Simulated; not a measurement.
**Single-point calculation, with input and output: SiC$_{64}$ (part 1 of 2)**

SiC$_{64}$ (defect cell, 65 atoms in the cell), computed with DFT PBE, scalar-relativistic, plane waves, PAW, spin-polarised.

The structure derives from an entry of the Crystallography Open Database.

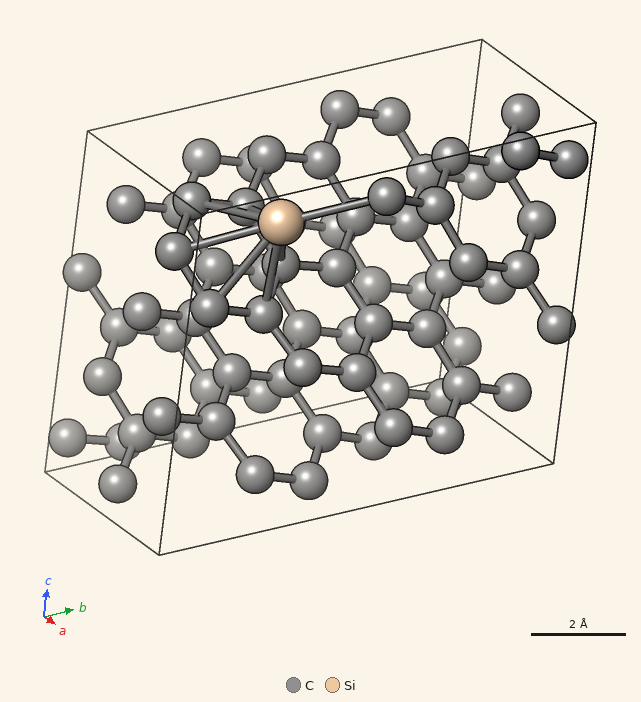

**Figure 1.** The structure as given in the input (ball-and-stick view of the cell of the calculation, seen slightly off an axis). An atom can appear more than once, as a periodic image.

Summary:

- outcome: converged
- electrons treated: 260
- free energy: −16689.1799 eV
- Fermi energy: 8.281 eV
- gap on the k-point mesh: none (metallic)
- net moment of the cell: 0.00 μB
- integrated absolute moment: 0.00 μB
- largest force (length of the vector): 0.039 eV/Å
- hardware: 4 threads of Arm Neoverse V1, 24 GiB of memory available, shared host
- wall time: 2.8 min (CPU time 11 min)
- peak memory: 2.8 GiB

Notes:

The program warns: the state was not tested for a lower one.

Input:
```yaml
crystal:
  lattice:
    - [-4.912115, -2.836011, 6.694023]
    - [4.912115, -2.836011, 6.694023]
    - [0.0, 5.672022, 6.694023]
  atoms:
    - { symbol: C, position: [0.8885167762, 0.2610586944, 0.1391971568] }
    - { symbol: C, position: [0.454429231, 0.0803102224, 0.2036743368] }
    - { symbol: C, position: [0.6321642432, 0.5066979426, 0.1318945054] }
    - { symbol: C, position: [0.9585685913, 0.5841584911, 0.2072030232] }
    - { symbol: C, position: [0.6286974149, 0.251697495, 0.3771141895] }
    - { symbol: C, position: [0.9535861664, 0.3291592689, 0.4506741649] }
    - { symbol: C, position: [0.9470502203, 0.0696713015, 0.6926794267] }
    - { symbol: C, position: [0.2085744035, 0.3341954006, 0.2072404521] }
    - { symbol: C, position: [0.3788685816, 0.7516320102, 0.1268930825] }
    - { symbol: C, position: [0.704765054, 0.8299590458, 0.2035857481] }
    - { symbol: C, position: [0.2050315472, 0.0803548156, 0.4531636387] }
    - { symbol: C, position: [0.3788653799, 0.5017442611, 0.3767937663] }
    - { symbol: C, position: [0.7047524463, 0.5805508244, 0.4531040333] }
    - { symbol: C, position: [0.8789657949, 1.0014726892, 0.3771266879] }
    - { symbol: C, position: [0.3789776942, 0.2516598313, 0.6265514315] }
    - { symbol: C, position: [0.6942474128, 0.3226518094, 0.6927358007] }
    - { symbol: C, position: [0.8790712828, 0.7519984494, 0.626762222] }
    - { symbol: C, position: [0.6941971802, 0.0695402227, 0.9457556478] }
    - { symbol: C, position: [0.8886139964, 0.5138937645, 0.8863288726] }
    - { symbol: C, position: [0.1337238176, 1.0049934212, 0.1316730174] }
    - { symbol: C, position: [0.1289337617, 0.751578374, 0.3768023546] }
    - { symbol: C, position: [0.455923676, 0.8314448133, 0.4545181979] }
    - { symbol: C, position: [0.1338456803, 0.5065846004, 0.6302848461] }
    - { symbol: C, position: [0.4544396197, 0.5805857981, 0.7033838326] }
    - { symbol: C, position: [0.6253930387, 0.998128373, 0.6233581652] }
    - { symbol: C, position: [0.1411302499, 0.2610881414, 0.886279117] }
    - { symbol: C, position: [0.4516880152, 0.3291078226, 0.9521477854] }
    - { symbol: C, position: [0.6288458996, 0.7520196336, 0.8769805224] }
    - { symbol: C, position: [0.9534086862, 0.8274516419, 0.9519880608] }
    - { symbol: C, position: [0.2049621194, 0.8300122031, 0.7034498253] }
    - { symbol: C, position: [0.2084783573, 0.5841008379, 0.9572461664] }
    - { symbol: C, position: [0.3790239068, 1.0013659192, 0.8768640422] }
    - { symbol: C, position: [0.6177631874, -0.0067336095, 0.1180672252] }
    - { symbol: C, position: [0.8045609185, 0.4302731868, 0.0555201813] }
    - { symbol: C, position: [0.7981246109, 0.1708122724, 0.2978275711] }
    - { symbol: C, position: [0.0574658651, 0.177245932, 0.0553070537] }
    - { symbol: C, position: [0.3724464617, 0.2481843711, 0.1215092336] }
    - { symbol: C, position: [0.5466642446, 0.6699864234, 0.0448772975] }
    - { symbol: C, position: [0.8726023666, 0.7480141381, 0.1214434072] }
    - { symbol: C, position: [0.3727506731, -0.0017573376, 0.3713793298] }
    - { symbol: C, position: [0.5465899811, 0.4196196023, 0.2951392213] }
    - { symbol: C, position: [0.872722889, 0.4985272385, 0.3711484035] }
    - { symbol: C, position: [0.5429473685, 0.1657206385, 0.5409354718] }
    - { symbol: C, position: [0.8633770276, 0.2387905628, 0.6091652734] }
    - { symbol: C, position: [0.8632039182, -0.0140894201, 0.8616055475] }
    - { symbol: C, position: [0.126222524, 0.5017861508, 0.124852348] }
    - { symbol: C, position: [0.2970978577, 0.9193459124, 0.0447011241] }
    - { symbol: C, position: [0.1229945335, 0.2482319703, 0.3712375247] }
    - { symbol: C, position: [0.2957216625, 0.6684680662, 0.2936238334] }
    - { symbol: C, position: [0.6226304003, 0.7482666369, 0.3713613186] }
    - { symbol: C, position: [0.1192669104, -0.0066154694, 0.6165203793] }
    - { symbol: C, position: [0.2971275615, 0.4195684467, 0.5445347466] }
    - { symbol: C, position: [0.617752762, 0.4950040809, 0.6163851625] }
    - { symbol: C, position: [0.7929930854, 0.9158525743, 0.5411357643] }
    - { symbol: C, position: [0.2994724405, 0.1707690124, 0.7960224767] }
    - { symbol: C, position: [0.610450069, 0.2388362028, 0.861850243] }
    - { symbol: C, position: [0.7982462255, 0.6726194646, 0.7961505469] }
    - { symbol: C, position: [0.0467976067, 0.9193297822, 0.2950776992] }
    - { symbol: C, position: [0.0469010713, 0.6699673673, 0.5446071857] }
    - { symbol: C, position: [0.3727705624, 0.7483529186, 0.6212852924] }
    - { symbol: C, position: [0.0577651162, 0.4302263348, 0.8025349227] }
    - { symbol: C, position: [0.3723930484, 0.4984362326, 0.8712907055] }
    - { symbol: C, position: [0.543074917, 0.9158051086, 0.7910008863] }
    - { symbol: C, position: [0.1228867848, 0.7480154086, 0.8712150675] }
    - { symbol: Si, position: [0.8705571543, 0.2529273645, 0.8765598517] }
magnetization:
  spin_polarized: true
basis:
  ecutwfc: 420
  fft_grid_basis: typed
kpoints:
  mp_grid: { grid: [3, 3, 3] }
hamiltonian:
  xc: pbe
  pseudopotentials: { kind: paw }
scf:
  occupations: { method: gaussian, width: 0.05 }
  n_extra_bands: 23
output:
  forces: true
  stress: false
  eigenvalues: true
  bader: false
  write_density: false
  volumetric_format: npy
  populations: true
  band_densities:
    - { e_range: [-0.25, 0.25] }
    - { e_range: [-1.2, 0.0] }
    - { e_range: [0.0, 1.2] }
  dos:
    e_range: [-30, 8]
    de: 0.02
    method: { smearing: { sigma: 0.03, scheme: gaussian } }
    projected: { site_lists: { C: [C], Si: [Si] } }
checkpoint:
  read: start.run
  write: ck
  compress: false
  write_wavefunctions: false
  write_every: 100000
```

Launched with:
```bash
dft run input.yaml --threads 4 --pin off --max-ram 10240MiB --backend cpu --events-out ev --progress --plain --runs-dir out
```

Output:
```
Warning: checkpoint.read: spin seed differs: saved 457c8bd8e4e1…, current c398c5e45ed8…; the loaded state replaces the seed-built initial guess (but the starting_ns of a DFT+U solve that opens without the state's occupation matrices), so the run may converge into the producing seed's basin, or, where the symmetry group that follows from this deck's starting moments and starting_ns does not hold the saved magnetisation, lose that magnetisation at its first build. Where atoms have moved since the state was saved, this difference can also decide whether moments are moved with them. A self-consistent run of this deck without the state starts from its starting moments and, under a DFT+U term, its starting_ns
scf.n_extra_bands = 23 over 130 filled bands (N_el = 260.0): the run solves 153 bands
Engine: dft, aarch64-unknown-linux-gnu
Pseudopotentials: kind: paw
Pseudopotential: C, paw, valence charge 4, recommended cutoff 420 eV (normal), C.paw
Pseudopotential: Si, paw, valence charge 4, recommended cutoff 420 eV (normal), Si.paw
Functional definition: PBE
  parameter kappa = 0.804
  parameter beta = 0.06672455060314922
  exchange = pbe_x(kappa = kappa, mu = beta*pi^2/3)
  correlation = pbe_c(beta = beta)
Crystal: 65 atoms, lattice volume = 559.519 Å³
Basis set: ecut = 420 eV, 10931 PW (Γ), exchange–correlation on 120×120×120 points (8 copies of the dense FFT grid, shifted against one another)
Bands: 153, of which v1, the nominal top of the filled ones, is band 130 counted from 1 (129 counted from 0)
Symmetry: 1 space group operations
Space group: P1 (ITA 1), of the structure as read, at distance tolerance 8.2e-5 Å
k-points: 14 of 27 (time reversal used)
Non-local potential: C, projectors of the file, l = 0: 2, l = 1: 2, l = 2: 1
Non-local potential: Si, projectors of the file, l = 0: 2, l = 1: 2, l = 2: 2
PAW form: soft (Blöchl's): semilocal exchange-correlation on the pseudo side does not see the compensation charge
PAW one-centre angular grid: C, 110 points (default); XC on 64 Gauss nodes
PAW one-centre angular grid: Si, 110 points (default); XC on 64 Gauss nodes
Initial density: read from a saved state, or passed on in memory by an earlier SCF of this step, an earlier step, the calling program or the single point that the run made first
Stability of the state it starts from, as read at its close in the collinear treatment: not read negative (Ritz values of 1 − χ₀K, real part plus size of imaginary part, from 0.96 to 1.0, by its mixing steps under no symmetry); its run was given moments
Initial wavefunctions: pseudopotential atomic-orbital guess
Functional: x = pbe(κ = 0.804, μ = 0.2195149727645171), c = pbe(β = 0.06672455060314922)
iter 1 solved again at ethr=1.95e-7 eV; its pass at ethr=3.10e-3 eV (dr2=5.06e-4 eV) is discarded
SCF iter   1: F=—  HF=-16689.179346 eV  |F-HF|=—  |Δ(HF+E_count)|=         —  Δρ=1.22e-6 (↑1.22e-6 ↓1.18e-6)  dr2=2.87e-8  dr2_m=2.04e-10  M=-0.000 μB ∫|m|=0.000 μB  β_m=0.30  ethr=1.95e-7  ⟨swp⟩=7.4  Hψ=36638  notcnv=0  defer=6
eigensolver tolerance schedule: the retry pair's looser diagonalisation over-reported the residual by 17662.38 of it (diagonalisation noise at an unbounded share of the residual, at the tolerance the schedule requests for it); recorded, not acted on — ethr = c·dr2/N_el stays at c = 1.0e-1
preconditioner: auto → Resta (q_TF=auto, 2.401 Å⁻¹)  ε∞=5.4  [insulator: Δε(μ)=0.125 eV  Ē_g=12.135 eV  σ=0.050 eV  W_gap=0.56  n_scr=130 (ndim 8)  ℏωp=25.3 eV  f_vac=0.022  D(μ)=7.69/eV (n_scr^D=32)  ε∞_Penn≈5.4]
spin=Collinear: Resta preconditioning applied to the charge; magnetization (m = ρ↑ − ρ↓) channel mixes plain (no charge-response kernel on spin).
SCF iter   2: F=—  HF=-16689.179876 eV  |F-HF|=—  |Δ(HF+E_count)|=   5.30e-4  Δρ=4.22e-7 (↑3.62e-7 ↓4.22e-7)  dr2=3.63e-9  dr2_m=1.32e-10  M=-0.000 μB ∫|m|=0.000 μB  β_m=0.28  ethr=1.10e-11  ⟨swp⟩=13.9  Hψ=21762  notcnv=0
SCF iter   3: F=-16689.179876 eV  HF=-16689.179876 eV  |F-HF|=8.88e-10  |Δ(HF+E_count)|=  3.57e-10  Δρ=3.28e-7 (↑2.87e-7 ↓3.28e-7)  dr2=2.19e-9  dr2_m=9.80e-11  M=-0.000 μB ∫|m|=0.000 μB  ethr=1.40e-12  ⟨swp⟩=1.0  Hψ=8995  notcnv=0
SCF 1 converged in 3 iterations: F = -16689.179876 eV  dr2 = 2.19e-9
  greatest PAW one-centre occupation: 0.816 electrons in one spin orbital (limit 2), on the Si atom at site 64 (counted from 0), in its partial waves of l = 0
SCF converged after 3 iterations
Magnetization: -0.0000 μB (130.0000 up, 130.0000 down)
Absolute magnetization: 0.0000 μB (∫|ρ↑−ρ↓|, with the PAW one-centre terms)
Spin contamination: 0.0000 ħ² per cell (⟨S²⟩ above its minimum at these occupations)
Per-site moments (μB) at R_I (Å): [(9.146049189042214e-8, 0.5856315858994825), (-4.7135571679626156e-7, 0.5840428776656045), (5.066612259361922e-7, 0.5844314965469289), (-6.134032682697069e-7, 0.5845578109558792), (3.101277667279709e-7, 0.5843562010873912), (-9.443713973579996e-8, 0.5844360354216337), (-1.092389543331202e-6, 0.5838344660632907), (-3.5726451438704697e-7, 0.5847306293843424), (3.3234244990673756e-7, 0.5841650607564927), (-6.443714130302522e-7, 0.584302276896093), (-1.945602339207653e-7, 0.5842447055149504), (2.2629024541118856e-7, 0.5841269828017659), (-2.837971909082047e-7, 0.5842014239642737), (2.607589226212528e-7, 0.5841071725228751), (1.3258729594960658e-7, 0.584664266643218), (-2.3822517064949612e-8, 0.5845479970157861), (4.730846477927253e-7, 0.5842928067267817), (-1.6225745580311136e-7, 0.5843177853099027), (-3.5083423645717337e-7, 0.5856921781179177), (-7.747016272636572e-8, 0.5840887420331131), (5.589683707891185e-8, 0.5841674436433729), (-3.6252203318350525e-7, 0.5846339449900471), (5.531230234123409e-7, 0.5839147593154232), (-2.1836812862646949e-7, 0.5842155506249804), (3.496360017531963e-7, 0.5846370563984564), (2.824255537463234e-7, 0.5849527044525314), (-3.9210591523314416e-7, 0.5840922534025426), (6.012785171966927e-7, 0.5843495000504997), (-3.5745517801158636e-7, 0.5844984663943759), (-3.4936959675781357e-7, 0.5843774459831508), (-5.490052382632611e-7, 0.5846707566319183), (1.5972917802098704e-7, 0.5845260215574083), (5.86038612811969e-7, 0.5843177853099027), (-8.311658851398116e-8, 0.5846206622022955), (-3.1965089196986965e-7, 0.5841071725228751), (1.1739237079918918e-8, 0.5840887420331131), (3.7955927725294793e-7, 0.584188409803545), (-5.659375101577507e-7, 0.5841650607564927), (6.534298915787848e-7, 0.5844984663943759), (2.0428578749934668e-7, 0.5840428776656045), (-4.1091194829134894e-7, 0.5841269828017659), (2.183626470145381e-7, 0.5844360354216337), (-3.805269991324041e-7, 0.584597535137453), (2.895300976726023e-7, 0.5852593169614765), (-2.784065343436125e-7, 0.5852074297767145), (4.062908640256804e-7, 0.5847333709293564), (-2.2832609582291334e-7, 0.584306656219465), (1.7764285393641485e-7, 0.5845103517717288), (-2.980727398616864e-7, 0.5846490648934296), (4.4026581651587983e-7, 0.5842014239642737), (5.737529459233391e-7, 0.5838344660632907), (-1.6035391858186553e-7, 0.584316456903442), (6.2900849321223805e-9, 0.5844522183896739), (-4.501037171187376e-7, 0.5846370563984564), (-7.945150683244174e-8, 0.5845260215574083), (1.5650595630928043e-7, 0.5857997280313818), (-3.038235758630426e-7, 0.5842928067267817), (-1.5096427581882058e-7, 0.5842821601397529), (-2.8901496747519786e-7, 0.5841674436433729), (1.697244933328027e-7, 0.5842155506249804), (-1.0685246168729303e-6, 0.5839147593154232), (3.3837485428919813e-7, 0.5840922534025426), (-5.18539249798847e-7, 0.5845476602220402), (5.232820672317488e-7, 0.5845178097009905), (-2.2052466961144266e-7, 0.9833142812046551)]
Free energy (F): -16689.179876 eV
Harris-Foulkes:  -16689.179876 eV  (|F-HF|=8.88e-10)
Internal energy: -16689.170261 eV  (E = F + TS)
E sigma→0 (E₀):  -16689.175068 eV
Entropy (-TS):   -0.009615 eV (-0.148 meV/atom)
Fermi energy:    8.280544 eV
--- Per-component energies (eV) ---
  E_band       = -421.088303
  E_kinetic    = 5894.689723
  E_local      = -9729.082762  (includes V_loc(G=0)·N_el)
  E_nonlocal   = 1780.252055
  E_hartree    = 2969.304914
  E_xc         = -3139.041684
  E_vxc        = -3866.093484  (∫ρ·V_xc dr)
  E_paw        = -6871.778243  (= ΣΔE_a)
  E_vpaw       = -439.461719  (= ΣTr[D̂ρ^β])
  E_aug_tail   = 0.000493  (compensation charges beyond the density's cutoff)
  E_ewald      = -7593.514757
  E_smearing   = -0.009615  (= −TS)
  E_closure    = 0.000000  (closes the sum)
  Σ components = -16689.179876   (vs F -16689.179876, Δ=0.00e0)
```
